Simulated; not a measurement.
# Run report: C, single-point calculation

System: C (4 atoms in the cell).
Method: DFT PBE+D3(BJ), scalar-relativistic, plane waves, PAW, PAW set soft_1, no spin polarisation.

The structure derives from an entry of the Crystallography Open Database. Figures and captions count atoms from 1; the log counts them from 0 in places.

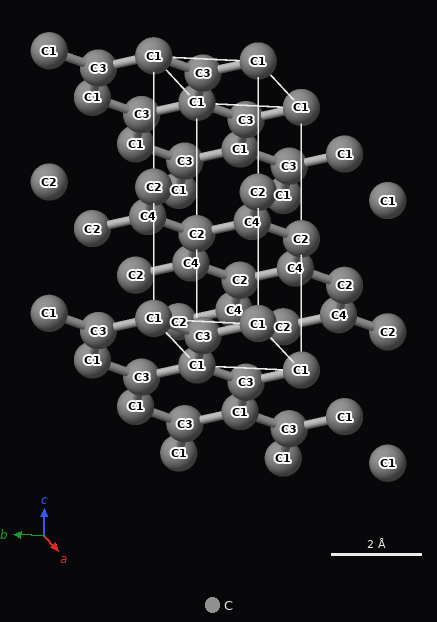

The structure (ball-and-stick view of the cell of the calculation, repeated 3 × 2 × 1, seen at an oblique angle; atoms are numbered from 1 in the order of the input). An atom can appear more than once, as a periodic image.

**Summary**

- outcome: converged
- space group (tolerance 0.01 Å): P6₃/mmc (194)
- electrons treated: 16
- free energy: −1003.6656 eV
- Fermi energy: 8.050 eV
- gap on the k-point mesh: none (metallic)
- pressure: 49.50 GPa
- largest force (length of the vector): under 0.001 eV/Å
- hardware: 2 threads of Arm Neoverse V1, 24 GiB of memory available, shared host
- wall time: 6 s (CPU time 12 s)
- peak memory: 0.38 GiB

**Input**
```yaml
crystal:
  lattice:
    - [2.352760688, 0.0, 0.0]
    - [-1.176380344, 2.0375505248, 0.0]
    - [0.0, 0.0, 6.7336010889]
  atoms:
    - { symbol: C, position: [0.0, 0.0, 0.0025] }
    - { symbol: C, position: [0.0, 0.0, 0.5025] }
    - { symbol: C, position: [0.3333333333, 0.6666666667, 0.0025] }
    - { symbol: C, position: [0.6666666667, 0.3333333333, 0.5025] }
basis:
  ecutwfc: 520.0
kpoints:
  mp_grid: { grid: [21, 21, 8] }
hamiltonian:
  xc: pbe
  pseudopotentials: { kind: paw, paw: { folder: soft_1 } }
  dispersion: d3bj
scf:
  occupations: { method: gaussian, width: 0.15 }
output:
  forces: true
  stress: true
  eigenvalues: true
  write_density: true
  write_potential: true
  elf: true
  volumetric_format: npy
```

Launched with:
```bash
dft run input.yaml --threads 2 --pin off --max-ram 4096MiB --backend cpu --events-out ev --progress --plain --runs-dir out
```

**What the program printed**
```
Engine: dft, aarch64-unknown-linux-gnu
Pseudopotentials: kind: paw
Pseudopotential: C, paw, valence charge 4, recommended cutoff 420 eV (normal), [file]
Functional definition: PBE
  parameter kappa = 0.804
  parameter beta = 0.06672455060314922
  exchange = pbe_x(kappa = kappa, mu = beta*pi^2/3)
  correlation = pbe_c(beta = beta)
Crystal: 4 atoms, lattice volume = 32.280 Å³
Basis set: ecut = 520 eV, 883 PW (Γ), exchange–correlation on 36×36×108 points (8 copies of the dense FFT grid, shifted against one another)
Bands: 12, of which v1, the nominal top of the filled ones, is band 8 counted from 1 (7 counted from 0)
Symmetry: 24 space group operations
Space group: P63/mmc (ITA 194), of the structure as read, at distance tolerance 3.2e-5 Å
k-points: 240 of 3528
Non-local potential: C, projectors of the file, l = 0: 2, l = 1: 2, l = 2: 1
PAW form: soft (Blöchl's): semilocal exchange-correlation on the pseudo side does not see the compensation charge
PAW one-centre angular grid: C, 110 points (default); XC on 64 Gauss nodes
Initial density: superposition of atomic densities (chi_scale 0.1, normalization cell)
Initial wavefunctions: pseudopotential atomic-orbital guess
Functional: x = pbe(κ = 0.804, μ = 0.2195149727645171), c = pbe(β = 0.06672455060314922)
SCF iter   1: F=—  HF=-1006.908241 eV  |F-HF|=—  |Δ(HF+E_count)|=         —  Δρ=1.60e-1  dr2=7.30e0  ethr=3.10e-3  ⟨swp⟩=5.3  Hψ=16331  notcnv=0
preconditioner: auto → none  [metal: Δε(μ)=0.001 eV  Ē_g=17.870 eV  σ=0.150 eV  W_gap=0.00  n_scr=4 (ndim 8)  ℏωp=26.1 eV  f_vac=0.000  D(μ)=0.08/eV (n_scr^D=0)  sad-step TF]
SCF iter   2: F=—  HF=-1005.051321 eV  |F-HF|=—  |Δ(HF+E_count)|=    1.86e0  Δρ=9.39e-2  dr2=3.07e0  ethr=3.10e-3  ⟨swp⟩=2.5  Hψ=7394  notcnv=0
SCF iter   3: F=—  HF=-1003.653055 eV  |F-HF|=—  |Δ(HF+E_count)|=    1.40e0  Δρ=9.94e-3  dr2=1.43e-2  ethr=3.10e-3  ⟨swp⟩=3.5  Hψ=8866  notcnv=0
SCF iter   4: F=—  HF=-1003.665199 eV  |F-HF|=—  |Δ(HF+E_count)|=   1.21e-2  Δρ=1.19e-3  dr2=3.16e-4  ethr=8.94e-5  ⟨swp⟩=2.2  Hψ=6304  notcnv=0
SCF iter   5: F=—  HF=-1003.665567 eV  |F-HF|=—  |Δ(HF+E_count)|=   3.69e-4  Δρ=2.32e-4  dr2=1.35e-5  ethr=1.98e-6  ⟨swp⟩=2.3  Hψ=4705  notcnv=0
SCF iter   6: F=—  HF=-1003.665563 eV  |F-HF|=—  |Δ(HF+E_count)|=   4.83e-6  Δρ=3.41e-5  dr2=1.76e-7  ethr=8.45e-8  ⟨swp⟩=2.3  Hψ=4664  notcnv=0
SCF iter   7: F=-1003.665563 eV  HF=-1003.665563 eV  |F-HF|=4.83e-9  |Δ(HF+E_count)|=   2.15e-7  Δρ=8.40e-6  dr2=1.44e-8  ethr=6.25e-10  ⟨swp⟩=11.3  Hψ=25154  notcnv=0
SCF 1 converged in 7 iterations: F = -1003.665563 eV  dr2 = 1.44e-8
  greatest PAW one-centre occupation: 0.704 electrons in one spin orbital (limit 2), on the C atom at site 1 (counted from 0), in its partial waves of l = 0
```

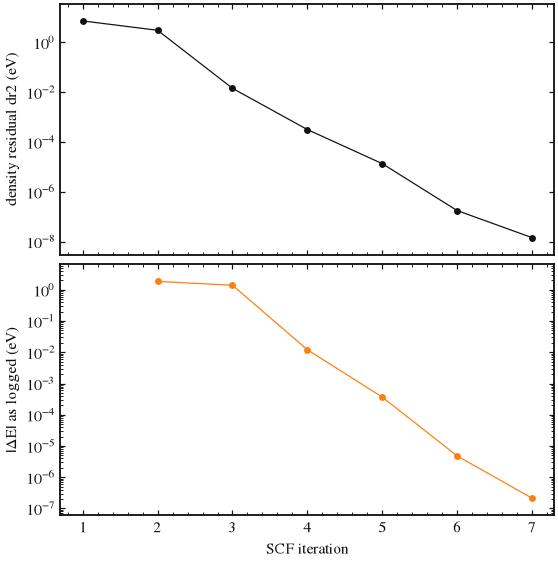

Convergence of the self-consistent field: density residual dr2 and size of the energy change against the SCF iteration. The residual falls at every step.

```
SCF converged after 7 iterations
Free energy (F): -1003.665563 eV
Harris-Foulkes:  -1003.665563 eV  (|F-HF|=4.83e-9)
Internal energy: -1003.664686 eV  (E = F + TS)
E sigma→0 (E₀):  -1003.665124 eV
Entropy (-TS):   -0.000877 eV (-0.219 meV/atom)
Fermi energy:    8.050363 eV
--- Per-component energies (eV) ---
  E_band       = -25.820889
  E_kinetic    = 371.371530
  E_local      = -631.613432  (includes V_loc(G=0)·N_el)
  E_nonlocal   = 97.267967
  E_hartree    = 203.823346
  E_xc         = -192.178111
  E_vxc        = -236.950180  (∫ρ·V_xc dr)
  E_paw        = -402.269995  (= ΣΔE_a)
  E_vpaw       = -33.545960  (= ΣTr[D̂ρ^β])
  E_aug_tail   = 0.000004  (compensation charges beyond the density's cutoff)
  E_ewald      = -449.477366
  E_disp       = -0.588630  (pairwise vdW)
  E_smearing   = -0.000877  (= −TS)
  E_closure    = -0.000000  (closes the sum)
  Σ components = -1003.665563   (vs F -1003.665563, Δ=0.00e0)
--- Forces (eV/Å), atoms counted from 1 ---
  atom   1  C     -0.00000000    -0.00000000     0.00000000
  atom   2  C      0.00000000     0.00000000     0.00000000
  atom   3  C      0.00000000     0.00000000     0.00000000
  atom   4  C     -0.00000000    -0.00000000     0.00000000
  max |Σ_I F_I| component: 1.11e-16 eV/Å
--- Stress (GPa, compression-positive) ---
       74.281893      -0.000000       0.000000
       -0.000000      74.281893       0.000000
        0.000000       0.000000      -0.074602
  P = ⅓ Tr σ = 49.4964 GPa (494.964 kbar)
--- Band table (eV; the first three rows and the last of 240) ---
  k-point 0: bands = ["-12.7380", "-12.4645", "-1.4005", "0.4291", "5.1229", "5.1229", "5.1365", "5.1365", "11.7451", "17.3668", "17.3668", "17.4092"]
  k-point 1: bands = ["-12.7282", "-12.4755", "-1.3412", "0.3445", "5.1234", "5.1234", "5.1360", "5.1360", "11.9317", "17.3684", "17.3684", "17.4075"]
  k-point 2: bands = ["-12.7000", "-12.5067", "-1.1693", "0.1126", "5.1249", "5.1249", "5.1345", "5.1345", "12.4679", "16.6607", "17.3729", "17.3729"]
  k-point 239: bands = ["-4.9337", "-4.9337", "-4.9291", "-4.9291", "-3.5606", "-3.5606", "8.0493", "8.0493", "8.0641", "8.0641", "18.4836", "18.4836"]
```

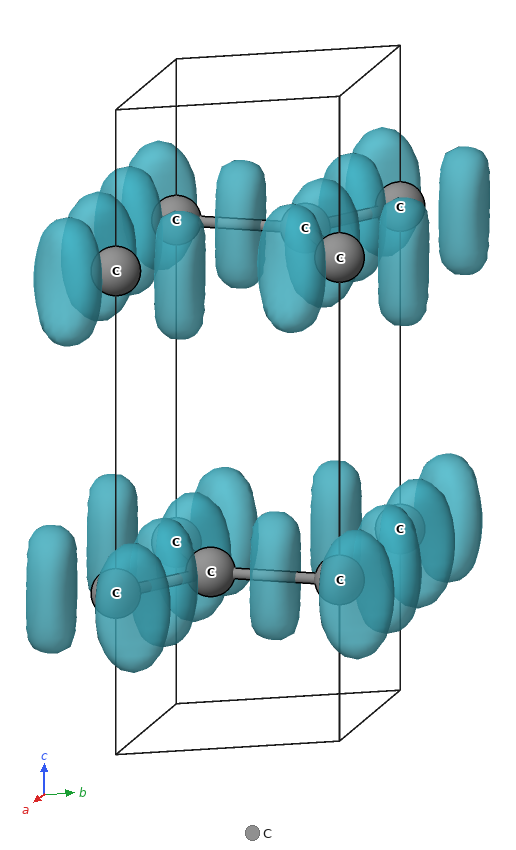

Isosurface of the ELF at 0.8 (cyan), seen slightly off an axis. Only the valence region is drawn (cores and ρ < 0.01 e/Å³ removed). Sticks mark near contacts. The outline is the cell set on symmetry axes. The ELF exceeds this value in six regions between bonded C–C atoms (shared pairs), counted in one cell of 4 atoms.  Values along the shortest contacts: C–C (1.36 Å): the ELF peaks at about 0.95 between the atoms; a double or triple bond. In a PAW calculation such maps are meaningful between the atoms, not at the nuclei.

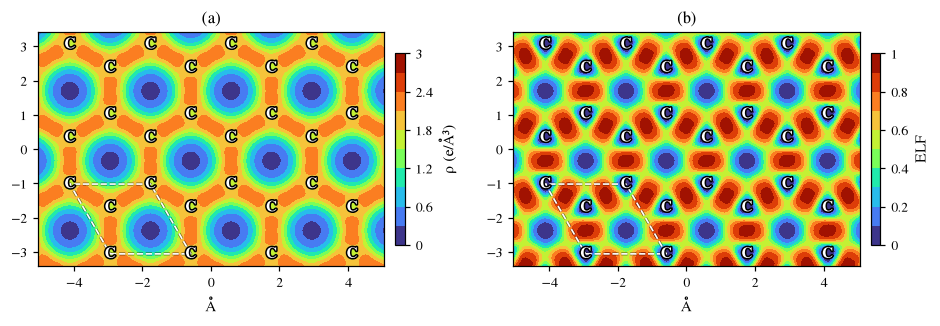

(a) valence electron density; (b) ELF on the (001) plane of the conventional cell. The section cuts through C sites. C–C (1.36 Å): the density is about 2.3 e/Å³ at the midpoint, a local maximum along the line; the ELF peaks at about 0.95 between the atoms; a multiple bond by its length, whose ELF region spreads away from the axis. Away from the nuclei the density in this plane falls to 0.19 e/Å³ at its lowest.
